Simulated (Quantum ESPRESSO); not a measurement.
# Bands by layer and vacuum level of monolayer T-NbTe2, part 5 of 7

Aim: the bands that angle-resolved photoemission would see on monolayer T-NbTe2, and the vacuum level. The plain 1×1 cell leaves out the charge-density wave that the real sheet forms. Spin–orbit coupling is left out of the bands unless a step names it.

Quantum ESPRESSO 7.5; DFT, PBEsol, plane waves, ultrasoft GBRV pseudopotentials, scalar-relativistic (the session's first sound run).

So far, work function, upper face (eV): step 5 (planar potential and vacuum level) 4.70.

### Step 7. With LDA: self-consistent run

This step: DFT, LDA, plane waves, ultrasoft GBRV pseudopotentials, scalar-relativistic (Quantum ESPRESSO 7.5).

The run is repeated with LDA on the same cell, to see how much the levels hang on the functional.

Input file scf.in:

```
&control
  calculation = 'scf'
  prefix = 'pes'
  outdir = './tmp'
  pseudo_dir = './pp'
  tprnfor = .true.
/
&system
  ibrav = 0
  nat = 3
  ntyp = 2
  ecutwfc = 40.0
  ecutrho = 200.0
  occupations = 'smearing'
  nbnd = 21
  smearing = 'fd'
  degauss = 0.00367
/
&electrons
  conv_thr = 1.8e-08
  mixing_beta = 0.3
  electron_maxstep = 120
  mixing_mode = 'local-TF'
/
ATOMIC_SPECIES
Te 127.6000 te_lda_v1.uspp.F.UPF
Nb 92.9064 nb_lda_v1.uspp.F.UPF
CELL_PARAMETERS angstrom
 3.720463970 0.000000000 0.000000000
 -1.860231990 3.222014810 0.000000000
 0.000000000 0.000000000 18.636577900
ATOMIC_POSITIONS crystal
Te 0.333333330 0.666666670 0.596074020
Nb 0.000000000 0.000000000 0.500000000
Te 0.666666670 0.333333330 0.403925980
K_POINTS automatic
12 12 1 0 0 0
```

The run is started by

```console
OMP_NUM_THREADS=1 mpirun -n 4 pw.x -nk 4 -in scf.in > scf.out
```

The program printed:

```text
[banner, memory and clock lines left out]
Program PWSCF v.7.5 starts

          URL

     Message from routine setup:
     using ibrav=0 with symmetry is DISCOURAGED, use correct ibrav instead

     G-vector sticks info

     bravais-lattice index     =            0
     lattice parameter (alat)  =       7.0307  a.u.
     unit-cell volume          =    1507.6044 (a.u.)^3
     number of atoms/cell      =            3
     number of atomic types    =            2
     number of electrons       =        25.00
     number of Kohn-Sham states=           21
     kinetic-energy cutoff     =      40.0000  Ry
     charge density cutoff     =     200.0000  Ry
     scf convergence threshold =      1.8E-08
     mixing beta               =       0.3000
     number of iterations used =            8  local-TF  mixing
     Exchange-correlation= SLA  PZ   NOGX NOGC
                           (   1   1   0   0   0   0   0)

     celldm(1)=   7.030658  celldm(2)=   0.000000  celldm(3)=   0.000000
     celldm(4)=   0.000000  celldm(5)=   0.000000  celldm(6)=   0.000000

     crystal axes: (cart. coord. in units of alat)
               a(1) = (   1.000000   0.000000   0.000000 )
               a(2) = (  -0.500000   0.866025   0.000000 )
               a(3) = (   0.000000   0.000000   5.009208 )

     reciprocal axes: (cart. coord. in units 2 pi/alat)
               b(1) = (  1.000000  0.577351 -0.000000 )
               b(2) = (  0.000000  1.154701  0.000000 )
               b(3) = (  0.000000 -0.000000  0.199632 )

     PseudoPot. # 1 for Te read from file:
     ./pp/te_lda_v1.uspp.F.UPF
     Pseudo is Ultrasoft + core correction, Zval =  6.0
     Generated by new atomic code, or converted to UPF format
     Using radial grid of  891 points,  5 beta functions with:
                l(1) =   0
                l(2) =   0
                l(3) =   1
                l(4) =   1
                l(5) =   2
     Q(r) pseudized with  6 coefficients,  rinner =    1.800   1.800   1.800
                                                       1.800   1.800

     PseudoPot. # 2 for Nb read from file:
     ./pp/nb_lda_v1.uspp.F.UPF
     Pseudo is Ultrasoft + core correction, Zval = 13.0
     Generated by new atomic code, or converted to UPF format
     Using radial grid of  887 points,  6 beta functions with:
                l(1) =   0
                l(2) =   0
                l(3) =   1
                l(4) =   1
                l(5) =   2
                l(6) =   2
     Q(r) pseudized with  6 coefficients,  rinner =    1.000   1.000   1.000
                                                       1.000   1.000

     atomic species   valence    mass     pseudopotential
     Te                6.00   127.60000     Te( 1.00)
     Nb               13.00    92.90640     Nb( 1.00)

     12 Sym. Ops., with inversion, found

   Cartesian axes

     site n.     atom                  positions (alat units)
         1        Te     tau(   1) = (  -0.0000000   0.5773500   2.9858588  )
         2        Nb     tau(   2) = (   0.0000000   0.0000000   2.5046040  )
         3        Te     tau(   3) = (   0.5000000   0.2886750   2.0233493  )

     number of k points=    19  Fermi-Dirac smearing, width (Ry)=  0.0037
                       cart. coord. in units 2pi/alat
        k(    1) = (   0.0000000   0.0000000   0.0000000), wk =   0.0138889
        k(    2) = (   0.0000000   0.0962251   0.0000000), wk =   0.0833333
        k(    3) = (   0.0000000   0.1924502   0.0000000), wk =   0.0833333
        k(    4) = (   0.0000000   0.2886753   0.0000000), wk =   0.0833333
        k(    5) = (   0.0000000   0.3849004   0.0000000), wk =   0.0833333
        k(    6) = (   0.0000000   0.4811254   0.0000000), wk =   0.0833333
        k(    7) = (   0.0000000  -0.5773505   0.0000000), wk =   0.0416667
        k(    8) = (   0.0833333   0.1443376   0.0000000), wk =   0.0833333
        k(    9) = (   0.0833333   0.2405627   0.0000000), wk =   0.1666667
        k(   10) = (   0.0833333   0.3367878   0.0000000), wk =   0.1666667
        k(   11) = (   0.0833333   0.4330129   0.0000000), wk =   0.1666667
        k(   12) = (   0.0833333   0.5292380   0.0000000), wk =   0.1666667
        k(   13) = (   0.1666667   0.2886753   0.0000000), wk =   0.0833333
        k(   14) = (   0.1666667   0.3849004   0.0000000), wk =   0.1666667
        k(   15) = (   0.1666667   0.4811254   0.0000000), wk =   0.1666667
        k(   16) = (   0.1666667   0.5773505   0.0000000), wk =   0.0833333
        k(   17) = (   0.2500000   0.4330129   0.0000000), wk =   0.0833333
        k(   18) = (   0.2500000   0.5292380   0.0000000), wk =   0.1666667
        k(   19) = (   0.3333333   0.5773505   0.0000000), wk =   0.0277778

     Dense  grid:    72027 G-vectors     FFT dimensions: (  32,  32, 160)

     Smooth grid:    51531 G-vectors     FFT dimensions: (  30,  30, 144)

     Initial potential from superposition of free atoms

     starting charge      24.9975, renormalised to      25.0000

     negative rho (up, down):  2.146E-03 0.000E+00
     Starting wfcs are   21 randomized atomic wfcs

     per-process dynamical memory:    59.5 Mb

     Self-consistent Calculation

     iteration #  1     ecut=    40.00 Ry     beta= 0.30
     Davidson diagonalization with overlap
     ethr =  1.00E-02,  avg # of iterations =  7.6

     Threshold (ethr) on eigenvalues was too large:
     Diagonalizing with lowered threshold

     Davidson diagonalization with overlap
     ethr =  9.37E-04,  avg # of iterations =  1.3

     negative rho (up, down):  1.561E-03 0.000E+00

     total energy              =    -171.27326650 Ry
     estimated scf accuracy    <       0.24377948 Ry

     iteration #  2     ecut=    40.00 Ry     beta= 0.30
     Davidson diagonalization with overlap
     ethr =  9.75E-04,  avg # of iterations =  1.0

     negative rho (up, down):  6.804E-04 0.000E+00

     total energy              =    -171.23572332 Ry
     estimated scf accuracy    <       0.11094566 Ry

     iteration #  3     ecut=    40.00 Ry     beta= 0.30
     Davidson diagonalization with overlap
     ethr =  4.44E-04,  avg # of iterations =  2.2

     negative rho (up, down):  2.924E-04 0.000E+00

     total energy              =    -171.24704402 Ry
     estimated scf accuracy    <       0.02357267 Ry

     iteration #  4     ecut=    40.00 Ry     beta= 0.30
     Davidson diagonalization with overlap
     ethr =  9.43E-05,  avg # of iterations =  6.2

     negative rho (up, down):  1.233E-04 0.000E+00

     total energy              =    -171.24006591 Ry
     estimated scf accuracy    <       0.04386481 Ry

     iteration #  5     ecut=    40.00 Ry     beta= 0.30
     Davidson diagonalization with overlap
     ethr =  9.43E-05,  avg # of iterations =  2.0

     negative rho (up, down):  9.138E-05 0.000E+00

     total energy              =    -171.24665044 Ry
     estimated scf accuracy    <       0.00156386 Ry

     iteration #  6     ecut=    40.00 Ry     beta= 0.30
     Davidson diagonalization with overlap
     ethr =  6.26E-06,  avg # of iterations =  8.9

     negative rho (up, down):  1.046E-04 0.000E+00

     total energy              =    -171.24667364 Ry
     estimated scf accuracy    <       0.00099640 Ry

     iteration #  7     ecut=    40.00 Ry     beta= 0.30
     Davidson diagonalization with overlap
     ethr =  3.99E-06,  avg # of iterations =  1.2

     negative rho (up, down):  1.251E-03 0.000E+00

     total energy              =    -171.24667475 Ry
     estimated scf accuracy    <       0.00031698 Ry

     iteration #  8     ecut=    40.00 Ry     beta= 0.30
     Davidson diagonalization with overlap
     ethr =  1.27E-06,  avg # of iterations =  4.7

     negative rho (up, down):  1.291E-03 0.000E+00

     total energy              =    -171.24676019 Ry
     estimated scf accuracy    <       0.00022614 Ry

     iteration #  9     ecut=    40.00 Ry     beta= 0.30
     Davidson diagonalization with overlap
     ethr =  9.05E-07,  avg # of iterations =  1.6

     negative rho (up, down):  2.244E-03 0.000E+00

     total energy              =    -171.24666969 Ry
     estimated scf accuracy    <       0.00043561 Ry

     iteration # 10     ecut=    40.00 Ry     beta= 0.30
     Davidson diagonalization with overlap
     ethr =  9.05E-07,  avg # of iterations =  3.1

     negative rho (up, down):  2.232E-03 0.000E+00

     total energy              =    -171.24673698 Ry
     estimated scf accuracy    <       0.00000334 Ry

     iteration # 11     ecut=    40.00 Ry     beta= 0.30
     Davidson diagonalization with overlap
     ethr =  1.34E-08,  avg # of iterations =  3.7

     negative rho (up, down):  2.214E-03 0.000E+00

     total energy              =    -171.24673681 Ry
     estimated scf accuracy    <       0.00001504 Ry

     iteration # 12     ecut=    40.00 Ry     beta= 0.30
     Davidson diagonalization with overlap
     ethr =  1.34E-08,  avg # of iterations =  2.7

     negative rho (up, down):  2.249E-03 0.000E+00

     total energy              =    -171.24673859 Ry
     estimated scf accuracy    <       0.00000074 Ry

     iteration # 13     ecut=    40.00 Ry     beta= 0.30
     Davidson diagonalization with overlap
     ethr =  2.94E-09,  avg # of iterations =  1.9

     negative rho (up, down):  2.254E-03 0.000E+00

     total energy              =    -171.24673873 Ry
     estimated scf accuracy    <       0.00000019 Ry

     iteration # 14     ecut=    40.00 Ry     beta= 0.30
     Davidson diagonalization with overlap
     ethr =  7.57E-10,  avg # of iterations =  1.1

     negative rho (up, down):  2.259E-03 0.000E+00

     End of self-consistent calculation

          k = 0.0000 0.0000 0.0000 (  6365 PWs)   bands (ev):

   -55.1135 -31.2190 -31.2190 -31.1872 -12.2537 -11.3867  -4.6368  -2.0751
    -2.0751  -1.6930   0.1476   0.1733   0.1733   1.0705   1.0705   3.9263
     3.9263   4.0800   4.5188   4.9958   5.5317

          k = 0.0000 0.0962 0.0000 (  6397 PWs)   bands (ev):

   -55.1129 -31.2272 -31.2209 -31.1854 -12.1706 -11.3456  -4.5329  -2.5003
    -2.0416  -1.3599  -0.3456  -0.0948   0.1307   1.1022   1.2993   3.3876
     3.8150   4.2304   4.6420   5.1635   6.0350

          k = 0.0000 0.1925 0.0000 (  6420 PWs)   bands (ev):

   -55.1114 -31.2496 -31.2260 -31.1804 -11.9312 -11.2286  -4.2363  -3.0455
    -1.9796  -1.5570  -1.0363  -0.4860   0.0160   1.2057   1.5628   2.7284
     3.6476   4.5658   4.9815   5.5239   6.6040

          k = 0.0000 0.2887 0.0000 (  6442 PWs)   bands (ev):

   -55.1094 -31.2800 -31.2331 -31.1734 -11.5698 -11.0532  -3.8448  -3.4688
    -2.7610  -1.9945  -1.1647  -0.6912  -0.2682   1.3496   1.6158   2.7168
     3.6188   5.0343   5.4339   5.9421   6.2627

          k = 0.0000 0.3849 0.0000 (  6442 PWs)   bands (ev):

   -55.1073 -31.3102 -31.2401 -31.1665 -11.1663 -10.8397  -4.1359  -3.6992
    -3.1835  -2.1247  -1.5785  -0.6740  -0.5140   1.5579   1.5956   3.2163
     3.6843   5.1295   5.5144   5.7497   6.3278

          k = 0.0000 0.4811 0.0000 (  6430 PWs)   bands (ev):

   -55.1058 -31.3322 -31.2452 -31.1614 -10.8824 -10.5946  -4.8527  -3.9283
    -2.9483  -2.2602  -1.8174  -0.6428  -0.5902   1.5220   1.8792   3.6533
     3.7441   4.5959   4.9937   6.1675   6.5392

          k = 0.0000-0.5774 0.0000 (  6464 PWs)   bands (ev):

   -55.1052 -31.3403 -31.2471 -31.1596 -10.7972 -10.4620  -5.1514  -3.9695
    -2.9715  -2.3134  -1.7692  -0.6952  -0.5536   1.5184   2.0148   3.6064
     3.7652   4.5164   5.0754   5.7523   7.0892

          k = 0.0833 0.1443 0.0000 (  6403 PWs)   bands (ev):

   -55.1119 -31.2421 -31.2248 -31.1820 -12.0092 -11.2666  -4.3314  -2.8985
    -2.0220  -1.2010  -1.0245  -0.5244   0.1506   1.2352   1.3977   3.0241
     3.4877   4.4636   4.8763   5.4193   6.6069

          k = 0.0833 0.2406 0.0000 (  6419 PWs)   bands (ev):

[...]
3.2987   4.8568   5.3045   5.8150   7.0568

          k = 0.0833 0.3368 0.0000 (  6444 PWs)   bands (ev):

[...]
3.5160   5.3760   5.6944   6.2048   6.4317

          k = 0.0833 0.4330 0.0000 (  6435 PWs)   bands (ev):

[...]
3.8039   5.0343   5.6226   6.1614   6.7365

          k = 0.0833 0.5292 0.0000 (  6449 PWs)   bands (ev):

[...]
3.7387   4.8061   5.2773   6.4546   6.8492

          k = 0.1667 0.2887 0.0000 (  6443 PWs)   bands (ev):

[...]
3.4246   5.3081   5.7692   6.2571   6.9150

          k = 0.1667 0.3849 0.0000 (  6442 PWs)   bands (ev):

[...]
3.7995   5.6866   5.9873   6.3574   6.7306

          k = 0.1667 0.4811 0.0000 (  6459 PWs)   bands (ev):

[...]
3.9096   5.2437   5.8875   6.4880   7.1441

          k = 0.1667 0.5774 0.0000 (  6473 PWs)   bands (ev):

   -55.1047 -31.3299 -31.2663 -31.1580 -10.6625 -10.4413  -4.8432  -3.9269
    -2.8677  -2.6300  -2.2640  -1.8622   0.3869   1.5613   1.7786   2.7935
     3.7140   5.3633   5.4735   6.8713   7.3312

          k = 0.2500 0.4330 0.0000 (  6457 PWs)   bands (ev):

   -55.1052 -31.3171 -31.2706 -31.1596 -10.6739 -10.6326  -4.2774  -3.9019
    -2.8562  -2.6870  -2.6258  -1.8487   0.8485   1.0328   1.8462   2.3774
     3.9775   5.5837   5.9309   6.4816   7.0782

          k = 0.2500 0.5292 0.0000 (  6470 PWs)   bands (ev):

   -55.1045 -31.3181 -31.2831 -31.1571 -10.5512 -10.4624  -4.4547  -3.9197
    -3.2911  -2.7245  -2.4468  -2.1201   0.8307   1.3164   1.6591   2.6691
     3.7065   5.2965   6.0487   6.6619   7.6717

          k = 0.3333 0.5774 0.0000 (  6501 PWs)   bands (ev):

   -55.1042 -31.3031 -31.3031 -31.1562 -10.4539 -10.4539  -4.0624  -3.9298
    -3.9298  -2.6743  -2.3566  -2.3566   1.2258   1.2738   1.2738   3.1880
     3.1880   5.1222   6.7120   6.7120   7.1332

     the Fermi energy is     0.1281 ev

!    total energy              =    -171.24673873 Ry
     estimated scf accuracy    <       0.00000001 Ry
     smearing contrib. (-TS)   =      -0.00155064 Ry
     internal energy E=F+TS    =    -171.24518809 Ry

     The total energy is F=E-TS. E is the sum of the following terms:
     one-electron contribution =    -635.17713131 Ry
     hartree contribution      =     318.65094484 Ry
     xc contribution           =     -47.12546358 Ry
     ewald contribution        =     192.40646197 Ry

     convergence has been achieved in  14 iterations

     negative rho (up, down):  2.259E-03 0.000E+00

     Forces acting on atoms (cartesian axes, Ry/au):

     atom    1 type  1   force =     0.00000000    0.00000000   -0.00548651
     atom    2 type  2   force =     0.00000000    0.00000000    0.00000000
     atom    3 type  1   force =     0.00000000    0.00000000    0.00548651

     Total force =     0.007759     Total SCF correction =     0.000102

     XML data file, charge density, pseudopotentials, collected wavefunctions

                                        0.00s GPU  (     340 calls)
```

Run time: 15 s. Hardware: 4 MPI ranks of Intel Xeon 6975P-C (Granite Rapids), shared host; 60 s of CPU time.

Numbers from this step:

```yaml
free_energy: -2329.9306 eV
fermi_energy: 0.1281 eV
```

### Step 8. With LDA: planar potential

pp.x writes the bare plus Hartree potential and average.x takes its planar mean, whose flat part in the vacuum is the vacuum level.

Input file pp.in:

```
&inputpp
  prefix = 'pes'
  outdir = './tmp'
  filplot = 'v.dat'
  plot_num = 11
/
```

Input file average.in:

```
1
v.dat
1.0
400
3
3.779
```

The run is started by

```console
OMP_NUM_THREADS=1 pp.x -in pp.in > pp.out
OMP_NUM_THREADS=1 average.x < average.in > average.out
```

The program printed:

```text
[banner, memory and clock lines left out]
Program POST-PROC v.7.5 starts

          URL

     ./tmp/pes.save/

     IMPORTANT: XC functional enforced from input :
     Exchange-correlation= PZ
                           (   1   1   0   0   0   0   0)
     Any further DFT definition will be discarded
     Please, verify this is what you really want

     G-vector sticks info

     negative rho (up, down):  2.259E-03 0.000E+00

     Calling punch_plot, plot_num =  11
     Writing data to file  v.dat
     Message from routine chdens:
     namelist plot not found or invalid, exiting
```

Wall time 2.8 s (1 MPI rank).

Numbers from this step:

- work function, upper face: 4.891 eV
- work function, lower face: 4.891 eV

From the Fermi level. Table of planar mean, electrostatic potential by z:

| z (Å) | planar mean, electrostatic potential (eV) |
| --- | --- |
| 0 | 4.89 |
| 1 | 4.89 |
| 2 | 4.89 |
| 3 | 4.89 |
| 4 | 4.89 |
| 5 | 4.84 |
| 6 | 4.07 |
| 7 | 9.04 |
| 8 | 9.71 |
| 9 | -14.8 |
| 10 | -5.87 |
| 11 | 19.4 |
| 12 | 1.46 |
| 13 | 4.60 |
| 14 | 4.87 |
| 15 | 4.89 |
| 16 | 4.89 |
| 17 | 4.89 |
| 18 | 4.89 |

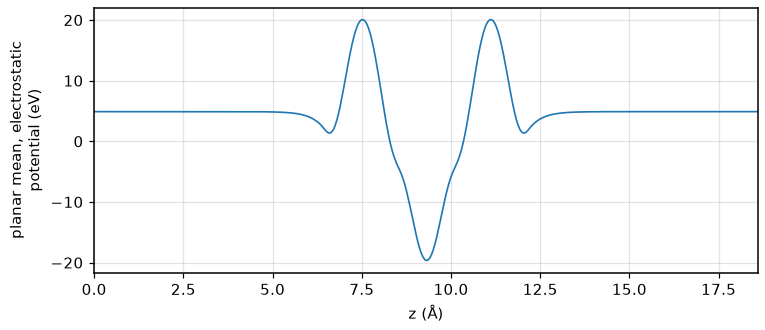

Planar mean, electrostatic potential against z.

(Continued in part 6 of 7.)

[Logs are printed without paths, hosts, clocks, repeated set-up lines and the standing remarks that a program may print on its own settings, such as how far it seeks lower states.]

[Hosts, paths, dates, database ids (printed as entryN), source tags and the programs' standing remarks are cut or masked in the printed files.]

[Maps of the electrostatic potential energy from the unnamed code leave out the sawtooth potential of an applied field or a dipole correction, so their vacuum need not be flat; work functions include it.]
